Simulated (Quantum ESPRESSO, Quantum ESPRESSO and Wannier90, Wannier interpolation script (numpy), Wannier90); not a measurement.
# Turning the moments of TaRu

The moments of TaRu are set along different axes. Does the Hall vector follow them, and does its size change?

Method: PBE, plane waves, spinors with spin–orbit coupling; Wannier interpolation, in Quantum ESPRESSO and Wannier90.

## Step 1: The starting structure

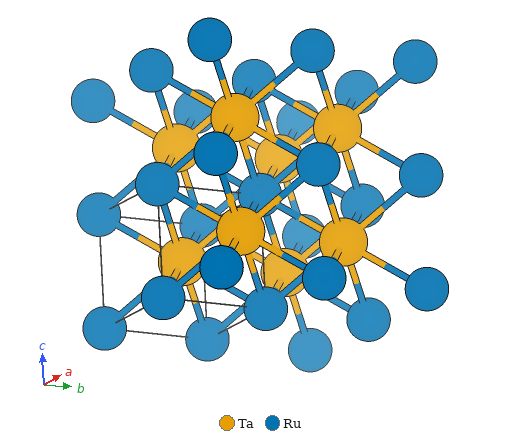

The starting structure, seen from a free direction (tantalum orange, ruthenium blue). 2×2×2 cells are drawn. Some periodic images of atoms are drawn too.

The cell is taken from the Crystallography Open Database. 

## Step 2: SCF on spinors, Quantum ESPRESSO

Without spin–orbit coupling the anomalous Hall conductivity of a collinear magnet vanishes, so the run uses two-component states. It also sets the energy scale for the windows of the Wannier step. With the coupling on, the direction of the moments lowers the symmetry and decides which components may be finite.

Starting order: parallel moments, majority spin along (0.00, 0.00, 1.00).

scf.in

```
&control
  calculation = 'scf', prefix = 'w', outdir = './tmp', pseudo_dir = './pseudo'
/
&system
  ibrav = 0, nat = 2, ntyp = 2
  ecutwfc = 71
  occupations = 'smearing', smearing = 'fd', degauss = 0.003675
  nbnd = 55
  noncolin = .true., lspinorb = .true.
  starting_magnetization(2) = 0.141, angle1(2) = 0.0000, angle2(2) = 0.0000
/
&electrons
  conv_thr = 1e-09, mixing_beta = 0.4, mixing_mode = 'plain', electron_maxstep = 100
/
CELL_PARAMETERS angstrom
 3.18700000 0.00000000 0.00000000
 0.00000000 3.18700000 0.00000000
 0.00000000 0.00000000 3.18700000
ATOMIC_SPECIES
 Ta 1.0 Ta.upf
 Ru 1.0 Ru.upf
ATOMIC_POSITIONS crystal
 Ta 0.50000000 0.50000000 0.50000000
 Ru 0.00000000 0.00000000 0.00000000
K_POINTS automatic
 7 7 7 0 0 0
```

Started as:

```
OMP_NUM_THREADS=1 mpirun -n 4 pw.x -nk 4 -in scf.in > scf.out
```

What it wrote:

```text
[excerpt: banner, timings and solver notes left out]
Program PWSCF v.7.5 starts
     bravais-lattice index     =            0
     lattice parameter (alat)  =       6.0226  a.u.
     unit-cell volume          =     218.4453 (a.u.)^3
     number of atoms/cell      =            2
     number of atomic types    =            2
     number of electrons       =        29.00
     number of Kohn-Sham states=           55
[...]
Called by *egterg:
     Called by h_psi:
                                        0.00s GPU  (     588 calls)
     General routines
     Parallel routines
=------------------------------------------------------------------------------=
   JOB DONE.
=------------------------------------------------------------------------------=
=------------------------------------------------------------------------------=
   JOB DONE.
=------------------------------------------------------------------------------=
[key lines of the parts left out:]
total magnetization       =     0.00     0.00     0.00 Bohr mag/cell
!    total energy              =    -332.66535396 Ry
the Fermi energy is    21.0687 ev
convergence has been achieved in  16 iterations
```

Run time: 2 min. Hardware: 4 MPI ranks of Arm Neoverse N1, shared host.

Read from the output:

* Fermi energy: 21.07 eV
* magnetization: 0, 0, 0 μB
* absolute magnetization: 0 μB

The moments are lost.

## Step 3: States on the Wannier mesh

This interface needs every point of a uniform mesh, without symmetry, and many empty states for the outer window.

nscf.in

```
&control
  calculation = 'nscf', prefix = 'w', outdir = './tmp', pseudo_dir = './pseudo', verbosity = 'low'
/
&system
  ibrav = 0, nat = 2, ntyp = 2
  ecutwfc = 71
  occupations = 'smearing', smearing = 'fd', degauss = 0.003675
  nbnd = 90
  noncolin = .true., lspinorb = .true.
  starting_magnetization(2) = 0.141, angle1(2) = 0.0000, angle2(2) = 0.0000
  nosym = .true., noinv = .true.
/
&electrons
  conv_thr = 1e-09, mixing_beta = 0.4, mixing_mode = 'plain', electron_maxstep = 100, diago_full_acc = .true.
/
CELL_PARAMETERS angstrom
 3.18700000 0.00000000 0.00000000
 0.00000000 3.18700000 0.00000000
 0.00000000 0.00000000 3.18700000
ATOMIC_SPECIES
 Ta 1.0 Ta.upf
 Ru 1.0 Ru.upf
ATOMIC_POSITIONS crystal
 Ta 0.50000000 0.50000000 0.50000000
 Ru 0.00000000 0.00000000 0.00000000
K_POINTS crystal
64
 0.0000000000 0.0000000000 0.0000000000 0.01562500
 0.0000000000 0.0000000000 0.2500000000 0.01562500
 0.0000000000 0.0000000000 0.5000000000 0.01562500
 ... (the rest of the uniform mesh)
```

Started as:

```
OMP_NUM_THREADS=1 mpirun -n 4 pw.x -nk 4 -in nscf.in > nscf.out
```

What it wrote:

```text
[excerpt: banner, timings and solver notes left out]
[banner, memory and clock lines left out]
     bravais-lattice index     =            0
     lattice parameter (alat)  =       6.0226  a.u.
     unit-cell volume          =     218.4453 (a.u.)^3
     number of atoms/cell      =            2
     number of atomic types    =            2
     number of electrons       =        29.00
     number of Kohn-Sham states=           90
     kinetic-energy cutoff     =      71.0000  Ry
     charge density cutoff     =     284.0000  Ry
[...]
41.5434  41.5434  47.7563  47.7563  47.9598  47.9598  47.9883  47.9883
    50.0749  50.0750  50.4200  50.4201  50.6054  50.6055  50.9593  50.9593
    54.4513  54.4513  54.4834  54.4834  59.1678  59.1678  59.2542  59.2542
    59.3543  59.3543  62.0871  62.0871  62.5372  62.5372  63.7578  63.7578
    64.0322  64.0322
     the Fermi energy is    21.0137 ev
     (compare with:    21.0687 eV, computed in scf)
     XML data file, pseudopotentials, collected wavefunctions
                                        0.00s GPU  (     637 calls)
                                        0.00s GPU  (     637 calls)
```

Elapsed: 3.3 min, on 4 MPI ranks; 13 min of CPU time.

## Step 4: Overlaps, projections and spin matrices

Overlaps between neighbouring points give spreads and the position operator; the spin matrices serve the spin current.

pw2wan.in

```
&inputpp
  outdir = './tmp', prefix = 'w', seedname = 'w'
  write_mmn = .true., write_amn = .true., write_spn = .true., spn_formatted = .true.
/
```

Started as:

```
OMP_NUM_THREADS=1 mpirun -n 4 pw2wannier90.x -in pw2wan.in > pw2wannier90.out
```

What it wrote:

```text
[excerpt: banner, timings and solver notes left out]
[banner, memory and clock lines left out]
     Reading nscf_save data
     ./tmp/w.save/
     IMPORTANT: XC functional enforced from input :
     Exchange-correlation= PBE
                           (   1   4   3   4   0   0   0)
     Any further DFT definition will be discarded
     Please, verify this is what you really want
     Reading collected, re-writing distributed wavefunctions
      Spin CASE ( non-collinear )
  Wannier mode is: standalone
  -----------------
  *** Reading nnkp
  -----------------
[...]
0.500000    0.500000    0.500000  1  1  1    1.000000
[... cut ...]
  *** Compute  A projections
  Number of local k points =       64
  AMN calculated
  ---------------
  *** Compute  M
  ---------------
  Number of local k points =       64
  MMN calculated
  ------------------
  *** Compute  Spin
  ------------------
  Number of local k points =       64
  SPIN calculated
  *** Orbital terms are not computed
  *** SHC terms are not computed
  ----------------
  *** Write bands
  ----------------
  *** Plot info is not printed
  *** Parity info is not printed
  ------------
  *** Stop pp
  ------------
     Internal routines:
     Internal routines:
```

Elapsed: 35 s, on 4 MPI ranks.

## Step 5: Wannier90

Wannier90 first disentangles the subspace, then fixes the gauge.

w.win

```
num_wann = 36
num_bands = 74
exclude_bands = 1-16
dis_win_max = 62.74
dis_froz_max = 24.07
dis_num_iter = 200
dis_conv_tol = 1e-7
dis_mix_ratio = 0.8
num_iter = 200
conv_tol = 1e-6
conv_window = 4
num_print_cycles = 50
guiding_centres = true
spinors = true
spn_formatted = true
write_u_matrices = true
begin projections
f=0.500000,0.500000,0.500000:s;p;d
f=0.000000,0.000000,0.000000:s;p;d
end projections
begin unit_cell_cart
ang
 3.18700000 0.00000000 0.00000000
 0.00000000 3.18700000 0.00000000
 0.00000000 0.00000000 3.18700000
end unit_cell_cart
begin atoms_frac
Ta 0.50000000 0.50000000 0.50000000
Ru 0.00000000 0.00000000 0.00000000
end atoms_frac
mp_grid = 4 4 4
begin kpoints
 0.0000000000 0.0000000000 0.0000000000
 0.0000000000 0.0000000000 0.2500000000
 0.0000000000 0.0000000000 0.5000000000
 ... (the rest of the uniform mesh)
end kpoints
```

Started as:

```
OMP_NUM_THREADS=1 mpirun -n 4 wannier90.x w > wannier90.out
```

What it wrote:

```text
[excerpt: banners, tables of k-points and intermediate centres left out]
                                    SYSTEM
                                    ------
                              Lattice Vectors (Ang)
                    a_1     3.187000   0.000000   0.000000
                    a_2     0.000000   3.187000   0.000000
                    a_3     0.000000   0.000000   3.187000
                   Unit Cell Volume:      32.37026  (Ang^3)
                        Reciprocal-Space Vectors (Ang^-1)
                    b_1     1.971505   0.000000   0.000000
[...]
 All done: wannier90 exiting
```

This step gave:

```
gauge-invariant spread : 31.41 Å²
diagonal spread        : 0.002033 Å²
off-diagonal spread    : 6.026 Å²
total spread           : 37.44 Å²
```

Interpolated by postw90 (geninterp) along a path through the zone, the model misses the run's bands near the Fermi energy by 40 meV r.m.s. (190 meV at most).

## Step 6: Berry-phase sums

The spin Berry curvature peaks sharply where spin–orbit coupling splits states near the Fermi energy, so the sum is repeated on finer meshes, and a temperature smooths the occupation step.

A script takes Wannier90's subspace and gauge as they are, with no iterations of its own, and reads the exact spin matrices. Pairs of states closer than 0.02 eV are damped in the spin and orbital sums (the key broadening serves the optics alone). Meshes are rounded to multiples of the Wannier mesh, and the results are averaged over the point group, which imposes its zeros and equalities. The key l_leaves_out drops the listed p shells from the orbital operator. Vectors are given as (σ_yz, σ_zx, σ_xy). The axis is that of the majority spin, which the programs print as a positive magnetization (up less down electrons); the magnetic moment of electrons points against their spin, so papers that count along it give the other sign.

berry.in

```
seed = w
model = wannier90
reduce_mesh = true
fermi_energy = 21.06867
temperature = 200
threads = 4
electrons = 13
meshes = 32 32 32  64 64 64  100 100 100
outer_window = 12.1 62.74
frozen_window = 12.1 24.07
l_leaves_out = 2 5  # p shells of the metals
broadening = 0.1
```

Started as:

```
python berry.py berry.in
```

What it wrote:

```text
Wannier interpolation of Berry-phase quantities

 bands 74, functions 36, k-points 64 (4 4 4), neighbours 6
 states in the outer window: 66 to 72; frozen: 16 to 22
 subspace: Omega_I = 31.4144 A^2 [...]; least singular value of the projections 5.34e-02; [...]; share on the trial orbitals 0.9746
 total spread 37.4429 A^2
   n      centre (A)                     spread (A^2)
   1    2.4680    1.5935    1.5935     1.1336
   2    1.5935    2.4680    1.5935     1.1336
   3    1.5935    1.5935    0.7190     1.1336
   4    1.5935    1.5935    2.4680     1.1336
   5    0.7190    1.5935    1.5935     1.1336
   6    2.4680    1.5935    1.5935     1.1336
[...]
sums are averaged over 96 operations of the point group (48 with time reversal)
 Fermi level of the model for 13 electrons at 200 K: 21.0843 eV (+16 meV from the typed one)
 model ready after 12 s

 anomalous Hall conductivity at the Fermi level (S/cm)
   mesh            T = 0: yz          zx          xy    |  T: yz          zx          xy       seconds   points summed
   32   32   32          0.0         0.0         0.0  |         0.0         0.0         0.0      48.8     32768
   64   64   64          0.0         0.0         0.0  |         0.0         0.0         0.0      15.3     10560
  100  100  100          0.0         0.0         0.0  |         0.0         0.0         0.0      41.0     29120
 mesh 32 32 32: spin Hall z:xy x:yz y:zx     737.5     737.5     737.5; orbital    2121.2    2121.2    2121.2; Nernst   0.000   0.000   0.000
 mesh 64 64 64: spin Hall z:xy x:yz y:zx     743.0     743.0     743.0; orbital    2126.4    2126.4    2126.4; Nernst   0.000   0.000   0.000
 mesh 100 100 100: spin Hall z:xy x:yz y:zx     713.8     713.8     713.8; orbital    2146.5    2146.5    2146.5; Nernst   0.000   0.000   0.000
 largest part removed by the averaging on the shifted mesh 32 32 32 (noise of model and mesh): ahc 1, shc 34, ohc 198

 at the Fermi level, T = 200 K: states below 13.000, density of states 3.796 /eV a cell
[...]
plasma energies xx yy zz (eV):    5.739    5.739    5.739
[...]
spin Hall conductivity ((hbar/e) S/cm); rows current, columns field
   x         0.0        0.0        0.0
             0.0        0.0      713.8
             0.0     -713.8        0.0
   y         0.0        0.0     -713.8
             0.0        0.0        0.0
           713.8        0.0        0.0
   z         0.0      713.8        0.0
          -713.8        0.0        0.0
             0.0        0.0        0.0
 orbital (atom-centred) Hall conductivity ((hbar/e) S/cm); rows current, columns field
   x         0.0        0.0        0.0
             0.0        0.0     2146.5
             0.0    -2146.5        0.0
   y         0.0        0.0    -2146.5
             0.0        0.0        0.0
          2146.5        0.0        0.0
   z         0.0     2146.5        0.0
         -2146.5        0.0        0.0
             0.0        0.0        0.0
[...]
done after 117 s
```

Elapsed: 2 min, on 4 threads; peak memory 0.45 GiB; 7.5 min of CPU time.

The model follows the run's bands within 1.5 eV of the Fermi energy to 40 meV r.m.s. and 190 meV at worst, inside the 50 and 400 meV that were set as limits.

On the meshes from coarse to fine the spin Hall component z:xy at 200 K reads 738, 743 and 714 (hbar/e) S/cm. The last step changes it by about 4 %.

T = 200 K, mesh [100, 100, 100]. Table of spin Hall conductivity, z:xy = x:yz = y:zx by shift of the Fermi energy, zero at the neutral filling:

| shift of the Fermi energy (eV) | spin Hall conductivity, z:xy = x:yz = y:zx ((hbar/e) S/cm) |
| --- | --- |
| -1.4 | 77.8 |
| -1.2 | 79.4 |
| -1.0 | 86.2 |
| -0.8 | 95 |
| -0.6 | 109 |
| -0.4 | 155 |
| -0.2 | 384 |
| 0.0 | 714 |
| 0.2 | 675 |
| 0.4 | 367 |
| 0.6 | -179 |
| 0.8 | 19 |
| 1.0 | 435 |
| 1.2 | -200 |
| 1.4 | -628 |

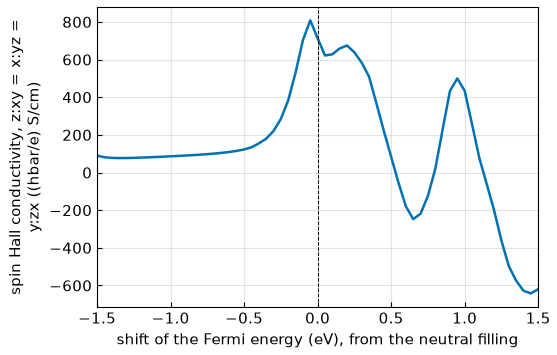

Spin Hall conductivity, z:xy = x:yz = y:zx against shift of the Fermi energy.

(Part 1 of 2 ends here.)

[Logs and program files are shortened in this print: banners, set-up blocks, solver, clock and traceback lines can be left out without a mark of their own.]

[Logs are printed without paths, hosts, clocks, repeated set-up lines and the standing remarks that a program may print on its own settings, such as how far it seeks lower states.]

[Hosts, paths, dates, database ids (printed as entryN), source tags and the programs' standing remarks are cut or masked in the printed files.]

[Where a cell is said to come from a database of computed structures, the database is the Materials Project.]

[Lattice constants of own cells that a recipe calls measured were typed without a cited source.]
